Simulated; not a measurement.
**Ta: single-point calculation**

Ta (slab, 4 atoms in the cell), computed with DFT PBE, scalar-relativistic, plane waves, PAW, PAW set soft_1, no spin polarisation.

The structure derives from an entry of the Crystallography Open Database. Figures and captions count atoms from 1; the log counts them from 0 in places.

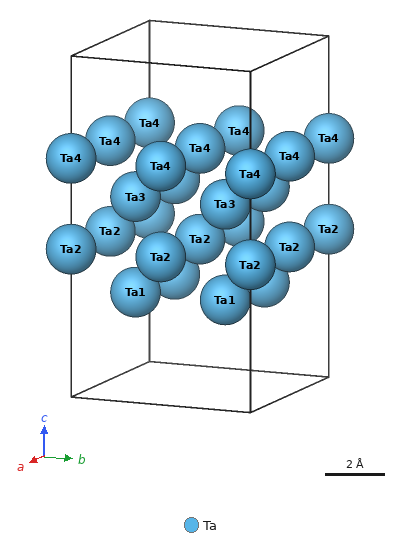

**Figure 1.** The input geometry (spheres-only view of the 2 × 2 repeat of the cell, with the vacuum cut short, seen slightly off an axis; atoms are numbered from 1 in the order of the input). An atom can appear more than once, as a periodic image.

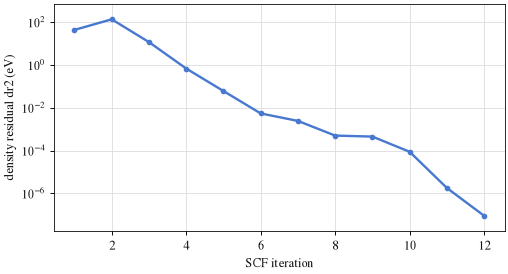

**Figure 2.** Convergence of the self-consistent field: density residual dr2 against the SCF iteration. The residual comes down, with one marked jump up, by a factor of about 3, at step 2.

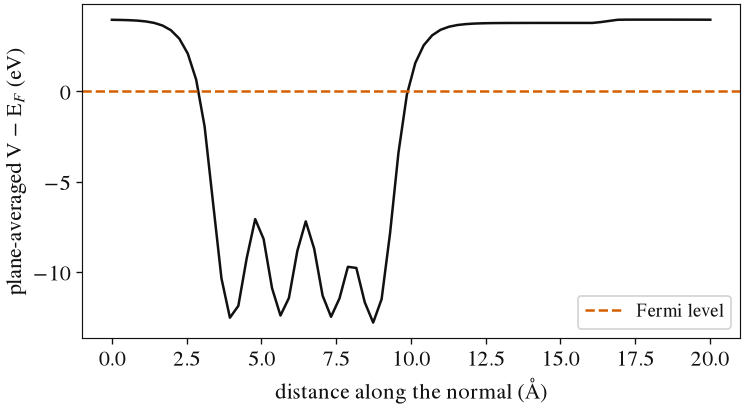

**Figure 3.** Plane average of the electrostatic potential energy of an electron across the cell, from the Fermi level. The vacuum level lies 3.79 eV above the Fermi level on the upper side and 3.98 eV on the lower.

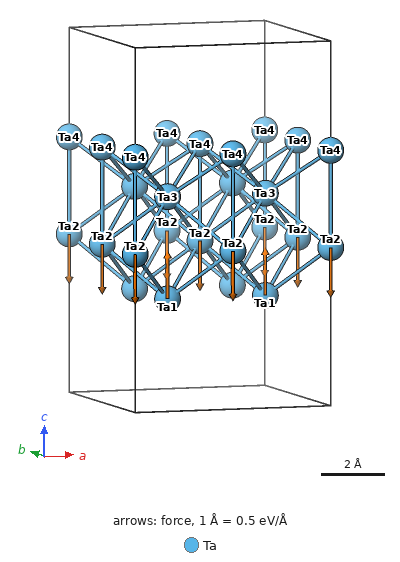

**Figure 4.** Forces on the atoms as orange arrows (ball-and-stick view of the 2 × 2 repeat of the cell, with the vacuum cut short, seen slightly off an axis; atoms are numbered from 1 in the order of the input); the smallest are left out. The largest act on Ta2 (0.82 eV/Å); Ta1 (0.78 eV/Å). The geometry is not a stationary point of this energy.

The input that produced these results follows, with the program's output.

**Input**
```yaml
crystal:
  lattice:
    - [3.3189671338, 0.0, 0.0]
    - [0.0, 3.3189671338, 0.0]
    - [0.0, 0.0, 20.2996559829]
  atoms:
    - { symbol: Ta, position: [0.5, 0.5, 0.1970476743] }
    - { symbol: Ta, position: [0.0, 0.0, 0.2787970186] }
    - { symbol: Ta, position: [0.5, 0.5, 0.3599139064] }
    - { symbol: Ta, position: [0.0, 0.0, 0.4334879365] }
basis:
  ecutwfc: 420
kpoints:
  mp_grid: { grid: [8, 8, 1] }
hamiltonian:
  xc: pbe
  pseudopotentials: { kind: paw, paw: { folder: soft_1 } }
scf:
  occupations: { method: gaussian, width: 0.1 }
output:
  forces: true
  eigenvalues: true
efield:
  axis: 3
  dipole_correction: true
  ramp_width: 0.04
```

Launched with:
```bash
dft run input.yaml --threads 1 --pin off --max-ram 3072MiB --backend cpu --events-out ev --progress --plain --runs-dir out
```

**Log**
```
Engine: dft, x86_64-unknown-linux-gnu
Pseudopotentials: kind: paw
Pseudopotential: Ta, paw, valence charge 13, recommended cutoff 420 eV (normal), [file]
Functional definition: PBE
  parameter kappa = 0.804
  parameter beta = 0.06672455060314922
  exchange = pbe_x(kappa = kappa, mu = beta*pi^2/3)
  correlation = pbe_c(beta = beta)
Crystal: 4 atoms, lattice volume = 223.612 Å³
Basis set: ecut = 420 eV, 4411 PW (Γ), exchange–correlation on 48×48×288 points (8 copies of the dense FFT grid, shifted against one another)
Bands: 32, of which v1, the nominal top of the filled ones, is band 26 counted from 1 (25 counted from 0)
Symmetry: 8 space group operations
Space group: P4mm (ITA 99), of the structure as read, at distance tolerance 6.1e-5 Å
k-points: 15 of 64
Non-local potential: Ta, projectors of the file, l = 0: 3, l = 1: 2, l = 2: 2, l = 3: 1
PAW form: soft (Blöchl's): semilocal exchange-correlation on the pseudo side does not see the compensation charge
PAW one-centre angular grid: Ta, 590 points (default); XC on 64 Gauss nodes
Initial density: superposition of atomic densities (neutral atoms: chi_scale 0, normalization atom)
Initial wavefunctions: pseudopotential atomic-orbital guess
Functional: x = pbe(κ = 0.804, μ = 0.2195149727645171), c = pbe(β = 0.06672455060314922)
SCF iter   1: F=—  HF=-39733.742645 eV  |F-HF|=—  |Δ(HF+E_count)|=         —  Δρ=4.68e-2  dr2=4.35e1  ethr=3.10e-3  p=-0.000 e·Å  D=-1.18e-7 V/Å  ΔV_dip=0.00 eV  dr2_dipole=7.76e-1  V_vac-E_F(+/−)=6.69/6.69 eV  ⟨swp⟩=9.0  Hψ=2463  notcnv=0
efield: sawtooth ramp at fractional position 0.7953 (placed from the atoms, in the widest stretch of the axis that holds none; the zero of the levels goes with the place), width 0.0400; the density the first Hamiltonian is built on has a dipole p = -0.000 e·Å; the dipole correction subtracts the counter field D = -1.18e-7 V/Å, which shifts the + side's vacuum level by +0.00 eV against the − side's; the planar-averaged density in the ramp window peaks in size at 2.5e-6 e/Å³
preconditioner: auto → LDOS  [metal: Δε(μ)=0.068 eV  Ē_g=4.408 eV  σ=0.100 eV  W_gap=0.37  n_scr=40 (ndim 8)  ℏωp=11.1 eV  f_vac=0.554  D(μ)=4.35/eV (n_scr^D=12)  β→1.0]
SCF iter   2: F=—  HF=-39734.194384 eV  |F-HF|=—  |Δ(HF+E_count)|=   4.52e-1  Δρ=5.85e-2  dr2=1.36e2  ethr=3.10e-3  p=-0.208 e·Å  D=-1.68e-1 V/Å  ΔV_dip=3.41 eV  dr2_dipole=4.01e1  V_vac-E_F(+/−)=2.74/-0.66 eV  ⟨swp⟩=9.5  Hψ=2137  notcnv=0  defer=7  recentre
SCF iter   3: F=—  HF=-39730.011168 eV  |F-HF|=—  |Δ(HF+E_count)|=    4.18e0  Δρ=2.30e-2  dr2=1.17e1  ethr=3.10e-3  p=-0.037 e·Å  D=-2.96e-2 V/Å  ΔV_dip=0.60 eV  dr2_dipole=2.31e-1  V_vac-E_F(+/−)=5.41/4.83 eV  ⟨swp⟩=7.0  Hψ=1675  notcnv=0  defer=10
SCF iter   4: F=—  HF=-39729.166027 eV  |F-HF|=—  |Δ(HF+E_count)|=   8.45e-1  Δρ=7.16e-3  dr2=6.81e-1  ethr=3.10e-3  p=0.059 e·Å  D=4.76e-2 V/Å  ΔV_dip=-0.97 eV  dr2_dipole=6.31e-4  V_vac-E_F(+/−)=3.56/4.52 eV  ⟨swp⟩=4.6  Hψ=1001  notcnv=0  defer=5
SCF iter   5: F=—  HF=-39729.118573 eV  |F-HF|=—  |Δ(HF+E_count)|=   4.75e-2  Δρ=1.88e-3  dr2=6.04e-2  ethr=1.31e-3  p=0.010 e·Å  D=7.72e-3 V/Å  ΔV_dip=-0.16 eV  dr2_dipole=4.48e-3  V_vac-E_F(+/−)=3.77/3.92 eV  ⟨swp⟩=2.2  Hψ=638  notcnv=0  defer=8
SCF iter   6: F=—  HF=-39729.116403 eV  |F-HF|=—  |Δ(HF+E_count)|=   2.17e-3  Δρ=5.65e-4  dr2=5.42e-3  ethr=1.16e-4  p=-0.010 e·Å  D=-8.08e-3 V/Å  ΔV_dip=0.16 eV  dr2_dipole=2.13e-3  V_vac-E_F(+/−)=3.79/3.63 eV  ⟨swp⟩=2.0  Hψ=617  notcnv=0  defer=8
SCF iter   7: F=—  HF=-39729.115772 eV  |F-HF|=—  |Δ(HF+E_count)|=   6.31e-4  Δρ=2.21e-4  dr2=2.42e-3  ethr=1.04e-5  p=-0.004 e·Å  D=-3.24e-3 V/Å  ΔV_dip=0.07 eV  dr2_dipole=1.16e-3  V_vac-E_F(+/−)=3.78/3.72 eV  ⟨swp⟩=2.1  Hψ=611  notcnv=0  defer=8
SCF iter   8: F=—  HF=-39729.115445 eV  |F-HF|=—  |Δ(HF+E_count)|=   3.28e-4  Δρ=1.37e-4  dr2=4.99e-4  ethr=4.65e-6  p=0.005 e·Å  D=4.22e-3 V/Å  ΔV_dip=-0.09 eV  dr2_dipole=5.55e-5  V_vac-E_F(+/−)=3.78/3.87 eV  ⟨swp⟩=1.9  Hψ=516  notcnv=0  defer=8
SCF iter   9: F=—  HF=-39729.115519 eV  |F-HF|=—  |Δ(HF+E_count)|=   7.37e-5  Δρ=1.17e-4  dr2=4.48e-4  ethr=9.59e-7  p=0.013 e·Å  D=1.02e-2 V/Å  ΔV_dip=-0.21 eV  dr2_dipole=3.99e-5  V_vac-E_F(+/−)=3.80/4.00 eV  ⟨swp⟩=2.4  Hψ=633  notcnv=0  defer=8
SCF iter  10: F=—  HF=-39729.115512 eV  |F-HF|=—  |Δ(HF+E_count)|=   7.07e-6  Δρ=5.05e-5  dr2=8.72e-5  ethr=8.62e-7  p=0.012 e·Å  D=9.58e-3 V/Å  ΔV_dip=-0.19 eV  dr2_dipole=9.59e-6  V_vac-E_F(+/−)=3.79/3.99 eV  ⟨swp⟩=1.1  Hψ=477  notcnv=0  defer=8
SCF iter  11: F=—  HF=-39729.115617 eV  |F-HF|=—  |Δ(HF+E_count)|=   1.05e-4  Δρ=1.04e-5  dr2=1.78e-6  ethr=1.68e-7  p=0.012 e·Å  D=9.31e-3 V/Å  ΔV_dip=-0.19 eV  dr2_dipole=1.67e-7  V_vac-E_F(+/−)=3.79/3.98 eV  ⟨swp⟩=1.8  Hψ=534  notcnv=0  defer=8
SCF iter  12: F=-39729.115616 eV  HF=-39729.115617 eV  |F-HF|=1.16e-7  |Δ(HF+E_count)|=   2.36e-8  Δρ=2.59e-6  dr2=8.90e-8  ethr=1.92e-10  p=0.011 e·Å  D=9.28e-3 V/Å  ΔV_dip=-0.19 eV  dr2_dipole=5.27e-8  V_vac-E_F(+/−)=3.79/3.98 eV  ⟨swp⟩=12.2  Hψ=3014  notcnv=0
SCF 1 converged in 12 iterations: F = -39729.115616 eV  dr2 = 8.90e-8
  greatest PAW one-centre occupation: 0.999 electrons in one spin orbital (limit 2), on the Ta atom at site 1 (counted from 0), in its partial waves of l = 0
SCF converged after 12 iterations
Free energy (F): -39729.115616 eV
Harris-Foulkes:  -39729.115617 eV  (|F-HF|=1.16e-7)
Internal energy: -39729.093224 eV  (E = F + TS)
E sigma→0 (E₀):  -39729.104420 eV
Entropy (-TS):   -0.022393 eV (-5.598 meV/atom)
Fermi energy:    3.662485 eV
Dipole field:    D = 0.008989 V/Å  (p = 0.011109 e·Å, saw-weighted, corrected)
Work function:   Φ+ = 3.7928 eV   Φ− = 3.9752 eV
Levels:          The Fermi level and band energies are counted from a zero that moves with the ramp; work functions are not
--- Per-component energies (eV) ---
  E_band       = -1221.107959
  E_kinetic    = 1562.827252
  E_local      = -37648.602438  (includes V_loc(G=0)·N_el)
  E_nonlocal   = -44.167433
  E_hartree    = 18123.066225
  E_xc         = -1278.528976
  E_vxc        = -925.846159  (∫ρ·V_xc dr)
  E_paw        = -33217.872892  (= ΣΔE_a)
  E_vpaw       = -411.423562  (= ΣTr[D̂ρ^β])
  E_aug_tail   = 0.000371  (compensation charges beyond the density's cutoff)
  E_efield     = 0.000050  (sawtooth field / dipole correction)
  E_vefield    = -0.019294  (∫n·V_field dr)
  E_ewald      = 12774.184618
  E_smearing   = -0.022393  (= −TS)
  E_closure    = -0.000000  (closes the sum)
  Σ components = -39729.115616   (vs F -39729.115616, Δ=0.00e0)
--- Forces (eV/Å), atoms counted from 1 ---
  atom   1  Ta     0.00000000     0.00000000     0.78270416
  atom   2  Ta    -0.00000000     0.00000000    -0.81985483
  atom   3  Ta     0.00000000     0.00000000     0.03819468
  atom   4  Ta    -0.00000000     0.00000000    -0.00087142
  max |Σ_I F_I| component: 1.73e-4 eV/Å
--- Band table (eV; the first three rows and the last of 15) ---
  k-point 0: bands = ["-64.6987", "-64.4919", "-63.8327", "-63.5555", "-31.2319", "-31.0862", "-31.0661", "-31.0661", "-30.9253", "-30.9253", "-30.4395", "-30.2952", "-30.2952", "-29.9613", "-29.8390", "-29.8390", "-3.8020", "-1.7734", "-0.2031", "0.1073", "0.3238", "1.1590", "3.4738", "3.6149", "3.6581", "3.9939", "3.9939", "4.0987", "4.2357", "4.2357", "5.2843", "5.3948"]
  k-point 1: bands = ["-64.6973", "-64.4902", "-63.8308", "-63.5564", "-31.2383", "-31.1001", "-31.0968", "-31.0569", "-30.9634", "-30.9111", "-30.4187", "-30.3350", "-30.2912", "-29.9332", "-29.8589", "-29.8587", "-3.4855", "-1.5555", "-0.0159", "0.2991", "0.3835", "1.3346", "3.1259", "3.3958", "3.4151", "3.6647", "3.7210", "4.3018", "4.4722", "4.5045", "4.7109", "5.6990"]
  k-point 2: bands = ["-64.6942", "-64.4860", "-63.8262", "-63.5589", "-31.2561", "-31.1844", "-31.1239", "-31.0391", "-31.0349", "-30.8753", "-30.4181", "-30.3767", "-30.2774", "-29.9119", "-29.9087", "-29.8760", "-2.6173", "-1.0667", "0.1204", "0.3304", "0.9828", "2.1743", "2.7322", "2.7327", "2.9518", "3.2953", "3.8038", "4.2077", "4.4323", "4.8061", "5.0218", "5.7880"]
  k-point 14: bands = ["-64.6830", "-64.4731", "-63.8123", "-63.5551", "-31.2853", "-31.2853", "-31.1647", "-31.1647", "-31.1586", "-31.0202", "-30.4695", "-30.4695", "-30.3013", "-30.1092", "-29.8915", "-29.8915", "-0.2555", "-0.2418", "1.5519", "1.6118", "1.7445", "1.7445", "2.0586", "2.0586", "2.9619", "2.9619", "5.3646", "5.3646", "6.0299", "6.0299", "6.0455", "6.1124"]
```

**Summary**

- outcome: converged
- electrons treated: 52
- free energy: −39729.1156 eV
- work function, top face: 3.79 eV
- work function, bottom face: 3.98 eV
- Fermi energy: 3.662 eV
- gap on the k-point mesh: none (metallic)
- work function (upper face): 3.79 eV
- largest force (length of the vector): 0.820 eV/Å
- hardware: 1 thread of Intel Xeon (Granite Rapids), 32 GiB of memory available, shared host
- wall time: 7.1 s
- peak memory: 0.43 GiB

**Remarks**

Spin–orbit coupling is left out, which matters for Ta.
